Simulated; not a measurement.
# How Be₂C expands on heating

Be₂C in the cubic space group Fm3̄m, a = 4.359 Å. Computed with RPBE phonons in the quasi-harmonic approximation.

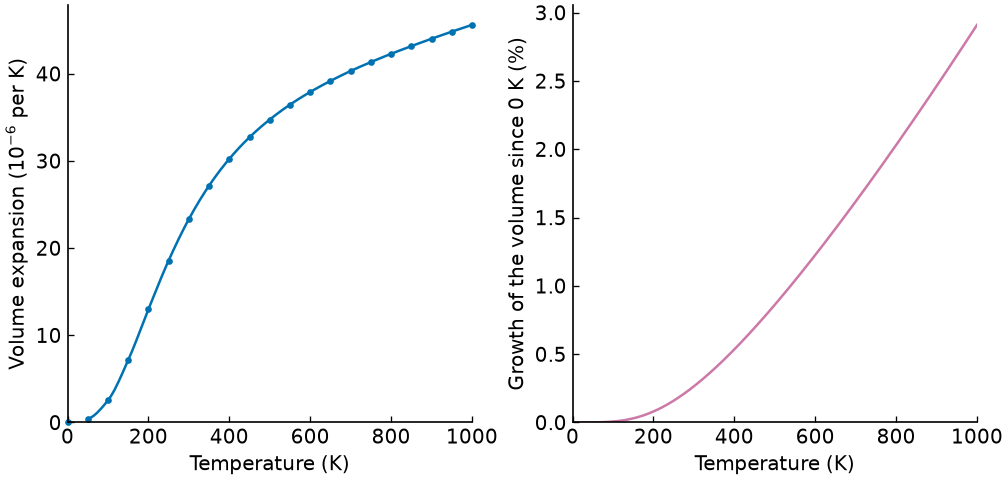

At 300 K the volume grows by 23.3 × 10⁻⁶ per kelvin, which is 7.8 × 10⁻⁶ for a length. From 0 to 1000 K the volume grows by 2.91 % in all. The quasi-harmonic approximation behind this lets the phonons depend on the volume and on nothing else, which fails near melting.

Wall times in the study that this comes from, which may hold more runs than are used here (unnamed code, RPBE, Be2C, 3 atoms), all on 4 threads of Arm Neoverse V2, shared host:

| run | k-mesh | cutoff | q-mesh | runs | wall time |
| --- | --- | --- | --- | --- | --- |
| SCF | 8×8×8 | 420 eV | – | 1 | 0.79 s |
| cell relaxation | 12×12×12 | 420 eV | – | 2 | 0.78 to 2.1 s each |
| DFPT phonons and thermal expansion | 12×12×12 | 487.2 eV | 2×2×2 | 1 | 1.7 min |
